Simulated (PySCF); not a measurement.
**methyl propanoate (C₄H₈O₂): electronic excitations at several levels of theory**

How much do the electronic excitations of methyl propanoate (C₄H₈O₂) (`CCC(=O)OC`) depend on the level of theory, and what does each level cost?

Programs: PySCF 2.14.0, with density-fitted response routines of our own. Each step states its level of theory. These are calculated values for one molecule in the gas phase, unless marked as measured. Atoms count from 0, in the outputs and in this text.

**The experiment to reproduce.**

Muller, Mokrushina, Arlt, J. Chem. Eng. Data 57 (2012) 1231, supporting information reports: dipole moment (phase not stated) 1.7 D.

The runs below are set against these values where they give the same quantity.

### 1 Starting geometry

14 atoms, charge 0, multiplicity 1; geometry from: MMFF94s. The atoms were then displaced at random by about 0.03 Å, so the start is not that level's minimum.

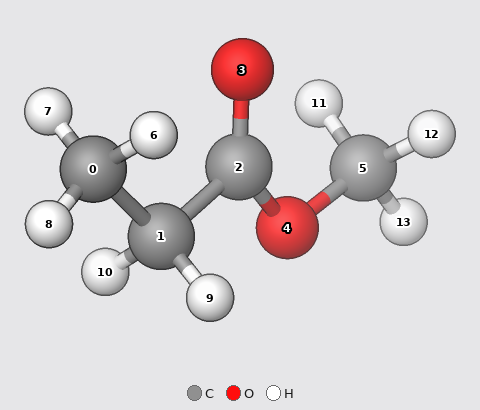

As it starts; carbon grey, oxygen red, hydrogen white, atoms numbered.

### 2 Optimising the geometry at PBE0-D3(BJ)/def2-SVP

Job settings and geometry (Å):

```
{"job": {"xc": "PBE0", "basis": "def2-SVP", "d3": "d3bj", "grid": 1, "shake": 0.03, "kind": "geom"}, "charge": 0, "multiplicity": 1}
C      2.316700     0.091000     0.344840
C      0.999800     0.389360    -0.520690
C     -0.295010    -0.118490     0.130420
O     -0.182960    -0.650590     1.238670
O     -1.317640     0.107270    -0.680230
C     -2.562950    -0.308270    -0.113100
H      2.200950     0.667310     1.300820
H      2.449840    -0.883890     0.509230
H      3.139120     0.566280    -0.120290
H      0.889990     1.469560    -0.662460
H      1.104710    -0.118880    -1.448400
H     -2.516730    -1.404150     0.063280
H     -2.854490     0.226090     0.804280
H     -3.390770    -0.076420    -0.803140
```

Run with:

```console
> OMP_NUM_THREADS=1 python probes_run.py task.json out
```

This one command runs all jobs of the session in turn.

Output:

```text
step   0  E = -307.10518649  max force = 0.105700
step   1  E = -307.12966586  max force = 0.064916
step   2  E = -307.13120110  max force = 0.026788
step   3  E = -307.13463219  max force = 0.016217
step   4  E = -307.13495635  max force = 0.005620
step   5  E = -307.13502703  max force = 0.000407
step   6  E = -307.13503063  max force = 0.000354
optimisation converged
```

Wall time 32 s (1 thread of Arm Neoverse V2, shared host); peak memory 0.5 GiB.

Relaxation path:

```tsv
step	energy from step 0 (eV)	largest force component (eV/Å)
0	0.0000	5.4353
1	-0.6661	3.3381
2	-0.7079	1.3775
3	-0.8013	0.8339
4	-0.8101	0.2890
5	-0.8120	0.0209
6	-0.8121	0.0182
```

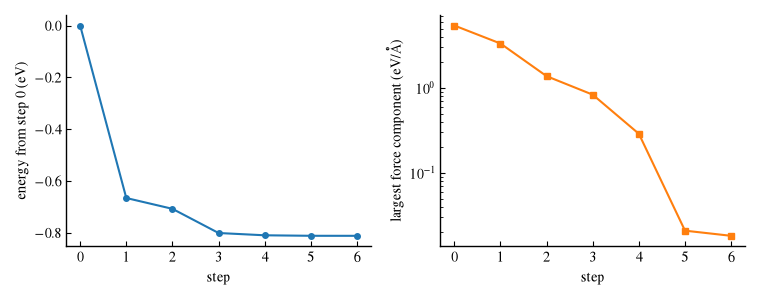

Energy and force, step by step.

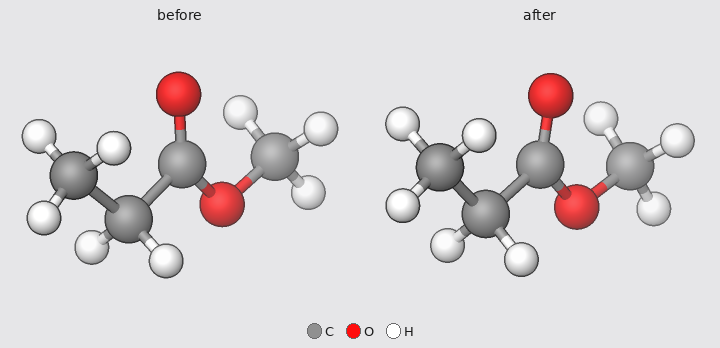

Before and after, at one scale.

Distances of close pairs at the start and the end, largest changes first:

```tsv
bond	before (Å)	after (Å)	change (Å)
C0–H7	0.998	1.099	+0.102
C0–C1	1.604	1.515	-0.089
C0–H8	1.058	1.099	+0.042
C1–H10	1.063	1.102	+0.039
C2–O3	1.234	1.203	-0.031
C1–C2	1.536	1.506	-0.029
C0–H6	1.122	1.099	-0.023
C2–O4	1.324	1.340	+0.016
```

The next job starts from the end point, and lists it.

```tsv
at the end point	value
point group (found at 0.08 Å tolerance)	C1
rotational constants (GHz, main isotopes)	9.615, 2.161, 1.825
dipole moment (D)	1.67
```

### 3 Ultraviolet spectrum: HF/def2-SVPD

Job settings and geometry (Å):

```
{"job": {"kind": "uv", "xc": "HF", "basis": "def2-SVPD", "ip": true}, "charge": 0, "multiplicity": 1}
C      2.232392     0.110138     0.509917
C      1.066861     0.376306    -0.420932
C     -0.251803    -0.087660     0.140219
O     -0.419085    -0.566583     1.231295
O     -1.246967     0.104298    -0.736282
C     -2.536476    -0.286125    -0.302106
H      2.069811     0.585526     1.487733
H      2.356575    -0.966997     0.691375
H      3.169281     0.498978     0.085987
H      0.961767     1.450870    -0.647895
H      1.197851    -0.110640    -1.401329
H     -2.559748    -1.356736    -0.049753
H     -2.840696     0.282765     0.589311
H     -3.219208    -0.077961    -1.134304
```

Method: TDDFT HF/def2-SVPD, vertical, gas phase, core orbitals frozen in the response.

Output:

```text
final grid: 110224 points
cycle   1  E = -305.4978211478  dE =  1.154e+00  |g| = 8.220e-01  |ddm| = 4.480e+00
cycle   2  E = -305.5990000172  dE = -1.012e-01  |g| = 5.621e-01  |ddm| = 1.495e+00
cycle   3  E = -305.6562307063  dE = -5.723e-02  |g| = 8.415e-02  |ddm| = 8.615e-01
cycle   4  E = -305.6583342676  dE = -2.104e-03  |g| = 3.541e-02  |ddm| = 1.869e-01
cycle   5  E = -305.6586575914  dE = -3.233e-04  |g| = 8.793e-03  |ddm| = 6.761e-02
cycle   6  E = -305.6587010211  dE = -4.343e-05  |g| = 4.462e-03  |ddm| = 2.425e-02
cycle   7  E = -305.6587144451  dE = -1.342e-05  |g| = 1.438e-03  |ddm| = 1.491e-02
cycle   8  E = -305.6587159374  dE = -1.492e-06  |g| = 3.521e-04  |ddm| = 4.830e-03
cycle   9  E = -305.6587160212  dE = -8.374e-08  |g| = 7.463e-05  |ddm| = 1.239e-03
cycle  10  E = -305.6587160241  dE = -2.927e-09  |g| = 2.156e-05  |ddm| = 2.325e-04
cycle  11  E = -305.6587160243  dE = -2.366e-10  |g| = 5.583e-06  |ddm| = 7.356e-05
converged SCF energy = -305.6587160243

Static polarisability (au): isotropic 52.853, principal 44.038 52.386 62.135

Singlet excitations
state   eV       nm        f      main configurations
  1   6.7770    182.9   0.00094   H->L+6 0.67, H->L+10 0.12
  2   9.6109    129.0   0.13274   H-1->L+6 0.55, H-1->L+10 0.09
  3   9.8540    125.8   0.03398   H->L 0.72, H->L+4 0.13
  4  10.0678    123.1   0.03731   H-1->L 0.75
  5  10.3426    119.9   0.00017   H-3->L+6 0.38, H-7->L+6 0.18
  6  10.6849    116.0   0.00212   H-2->L 0.49, H-2->L+1 0.32
  7  10.9436    113.3   0.03318   H-1->L+4 0.24, H-1->L+1 0.22, H-1->L+2 0.15
  8  11.0512    112.2   0.01976   H->L+1 0.25, H->L+2 0.18, H-3->L 0.16
  9  11.2445    110.3   0.07429   H->L+2 0.26, H-3->L 0.12, H->L+1 0.08
 10  11.2528    110.2   0.02563   H->L+3 0.21, H-1->L+2 0.12, H-6->L 0.11

Triplet excitations (Tamm-Dancoff, eV): 6.2683 6.4289 9.5712 9.5920
Vertical ionisation energy (delta-SCF) = 9.1234 eV
```

Wall time 28 s (1 thread of Arm Neoverse V2, shared host); peak memory 0.74 GiB.

Frontier orbitals and where they lie:

```tsv
orbital	eV	atoms
HOMO−3	-14.15	C0 22 %, O4 20 %, H8 11 %
HOMO−2	-13.46	C1 23 %, C0 22 %, O3 10 %
HOMO−1	-12.66	O4 40 %, O3 28 %, C5 11 %
HOMO	-12.30	O3 59 %, C1 13 %, C2 11 %
LUMO	2.48	C5 21 %, C2 17 %, C1 8 %
LUMO+1	3.03	C0 20 %, C5 15 %, H8 11 %
LUMO+2	3.51	O4 21 %, O3 13 %, H9 12 %
```

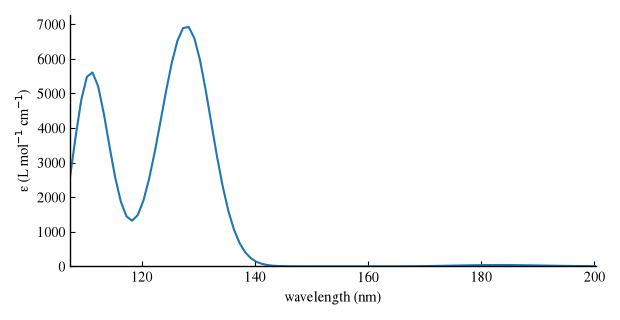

Absorption spectrum: each of the 10 states is a Gaussian band of 0.4 eV half-width at 1/e. Beyond the last state computed it falls off for lack of states.

Further results of this job:

```tsv
property	computed	measured
dipole moment (D)	1.95	1.70
polarisability (Å³)	7.83	–
HOMO–LUMO gap (eV)	14.77	–
−ε(HOMO) (eV)	12.30	–
```

Measured: unstated (gas or solution; conformer average); Muller, Mokrushina, Arlt, J. Chem. Eng. Data 57 (2012) 1231, supporting information.

### 4 Ultraviolet spectrum: LDA/def2-SVPD

Settings changed since step 3:

```diff
@@ -1,2 +1,2 @@
-{"job": {"kind": "uv", "xc": "HF", "basis": "def2-SVPD", "ip": true}, "charge": 0, "multiplicity": 1}
+{"job": {"kind": "uv", "xc": "LDA", "basis": "def2-SVPD", "ip": true}, "charge": 0, "multiplicity": 1}
 C      2.232392     0.110138     0.509917
```

Level: TDDFT LDA/def2-SVPD, vertical, gas phase, core orbitals frozen in the response.

Output:

```text
coarse grid: 11480 points
cycle   1  E = -304.7025732618  dE =  6.106e-01  |g| = 9.441e-01  |ddm| = 5.382e+00
cycle   2  E = -303.8590557827  dE =  8.435e-01  |g| = 2.208e+00  |ddm| = 6.238e+00
cycle   3  E = -304.8293409071  dE = -9.703e-01  |g| = 5.310e-01  |ddm| = 5.732e+00
cycle   4  E = -304.8856185653  dE = -5.628e-02  |g| = 1.382e-01  |ddm| = 5.798e-01
cycle   5  E = -304.8879265162  dE = -2.308e-03  |g| = 7.327e-02  |ddm| = 1.894e-01
cycle   6  E = -304.8890743402  dE = -1.148e-03  |g| = 1.280e-02  |ddm| = 8.652e-02
cycle   7  E = -304.8891118490  dE = -3.751e-05  |g| = 2.714e-03  |ddm| = 2.286e-02
cycle   8  E = -304.8891134428  dE = -1.594e-06  |g| = 9.400e-04  |ddm| = 4.950e-03
final grid: 110224 points
cycle   9  E = -304.9665514863  dE = -5.171e-05  |g| = 4.137e-03  |ddm| = 1.116e-01
cycle  10  E = -304.9665455227  dE =  5.964e-06  |g| = 6.407e-03  |ddm| = 1.175e-02
cycle  11  E = -304.9665554997  dE = -9.977e-06  |g| = 1.588e-03  |ddm| = 7.392e-03
cycle  12  E = -304.9665559525  dE = -4.528e-07  |g| = 3.969e-04  |ddm| = 1.919e-03
cycle  13  E = -304.9665559809  dE = -2.842e-08  |g| = 1.139e-04  |ddm| = 5.429e-04
cycle  14  E = -304.9665559837  dE = -2.815e-09  |g| = 2.894e-05  |ddm| = 1.859e-04
cycle  15  E = -304.9665559839  dE = -1.322e-10  |g| = 1.212e-05  |ddm| = 4.679e-05
converged SCF energy = -304.9665559839

Static polarisability (au): isotropic 60.660, principal 48.445 58.829 74.706

Singlet excitations
state   eV       nm        f      main configurations
  1   5.7230    216.6   0.00086   H->L 1.00
  2   6.4896    191.1   0.01608   H->L+1 0.99
  3   7.0986    174.7   0.07409   H-1->L 0.52, H->L+2 0.37
  4   7.1862    172.5   0.02413   H->L+2 0.60, H-1->L 0.21, H-2->L 0.14
  5   7.3543    168.6   0.00752   H-1->L+1 0.99
  6   7.4891    165.6   0.00902   H->L+3 0.86, H-2->L 0.13
  7   7.6352    162.4   0.00016   H-3->L 0.98
  8   7.7281    160.4   0.01569   H-2->L 0.48, H->L+4 0.23, H-1->L 0.09
  9   7.9377    156.2   0.00226   H->L+5 0.75, H-4->L 0.18
 10   7.9660    155.6   0.02480   H-4->L 0.39, H->L+4 0.29, H->L+5 0.23

Triplet excitations (Tamm-Dancoff, eV): 5.2588 5.9987 6.4234 7.0628
Vertical ionisation energy (delta-SCF) = 10.3059 eV
```

Wall time 52 s (1 thread of Arm Neoverse V2, shared host); peak memory 0.53 GiB.

In short: HOMO -6.59 eV, LUMO -1.12 eV; lowest singlet 5.72 eV.

### 5 Ultraviolet spectrum: PBE/def2-SVPD

Settings changed since step 4:

```diff
@@ -1,2 +1,2 @@
-{"job": {"kind": "uv", "xc": "LDA", "basis": "def2-SVPD", "ip": true}, "charge": 0, "multiplicity": 1}
+{"job": {"kind": "uv", "xc": "PBE", "basis": "def2-SVPD", "ip": true}, "charge": 0, "multiplicity": 1}
 C      2.232392     0.110138     0.509917
```

Level: TDDFT PBE/def2-SVPD, vertical, gas phase, core orbitals frozen in the response.

Output:

```text
coarse grid: 11480 points
cycle   1  E = -306.8696395618  dE =  6.182e-01  |g| = 9.421e-01  |ddm| = 5.307e+00
cycle   2  E = -306.0255334837  dE =  8.441e-01  |g| = 2.203e+00  |ddm| = 6.647e+00
cycle   3  E = -306.9959256024  dE = -9.704e-01  |g| = 5.179e-01  |ddm| = 6.211e+00
cycle   4  E = -307.0495008364  dE = -5.358e-02  |g| = 1.411e-01  |ddm| = 5.839e-01
cycle   5  E = -307.0520852125  dE = -2.584e-03  |g| = 7.006e-02  |ddm| = 1.913e-01
cycle   6  E = -307.0531574880  dE = -1.072e-03  |g| = 1.261e-02  |ddm| = 8.697e-02
cycle   7  E = -307.0531945220  dE = -3.703e-05  |g| = 2.495e-03  |ddm| = 2.204e-02
cycle   8  E = -307.0531958337  dE = -1.312e-06  |g| = 9.308e-04  |ddm| = 4.536e-03
final grid: 110224 points
cycle   9  E = -307.1274287959  dE = -1.854e-06  |g| = 2.028e-02  |ddm| = 1.433e-01
cycle  10  E = -307.1271500530  dE =  2.787e-04  |g| = 4.267e-02  |ddm| = 6.356e-02
cycle  11  E = -307.1275033595  dE = -3.533e-04  |g| = 7.105e-03  |ddm| = 4.674e-02
cycle  12  E = -307.1275131575  dE = -9.798e-06  |g| = 1.349e-03  |ddm| = 7.437e-03
cycle  13  E = -307.1275135254  dE = -3.679e-07  |g| = 2.224e-04  |ddm| = 1.360e-03
cycle  14  E = -307.1275135364  dE = -1.096e-08  |g| = 5.405e-05  |ddm| = 4.296e-04
cycle  15  E = -307.1275135370  dE = -6.364e-10  |g| = 1.856e-05  |ddm| = 1.099e-04
converged SCF energy = -307.1275135370

Static polarisability (au): isotropic 59.925, principal 47.810 58.254 73.712

Singlet excitations
state   eV       nm        f      main configurations
  1   5.7258    216.5   0.00087   H->L 1.00
  2   6.3413    195.5   0.01572   H->L+1 1.00
  3   6.9471    178.5   0.00798   H->L+2 0.97
  4   7.2286    171.5   0.04780   H-1->L 0.50, H-1->L+1 0.23, H->L+3 0.13
  5   7.2652    170.7   0.01756   H-1->L+1 0.76, H-1->L 0.12
  6   7.3619    168.4   0.02340   H->L+3 0.77, H-1->L 0.11
  7   7.7405    160.2   0.02448   H->L+4 0.67, H-2->L 0.24
  8   7.7591    159.8   0.00399   H-3->L 0.54, H->L+5 0.38
  9   7.7777    159.4   0.00042   H->L+5 0.57, H-3->L 0.41
 10   7.8710    157.5   0.01034   H-1->L+2 0.99

Triplet excitations (Tamm-Dancoff, eV): 5.1926 5.9510 6.2706 6.8916
Vertical ionisation energy (delta-SCF) = 10.0684 eV
```

It took 82 s on 1 thread of Arm Neoverse V2, shared host; peak memory 0.64 GiB.

In short: HOMO -6.39 eV, LUMO -0.87 eV; lowest singlet 5.73 eV.

(Continued in part 2 of 2.)
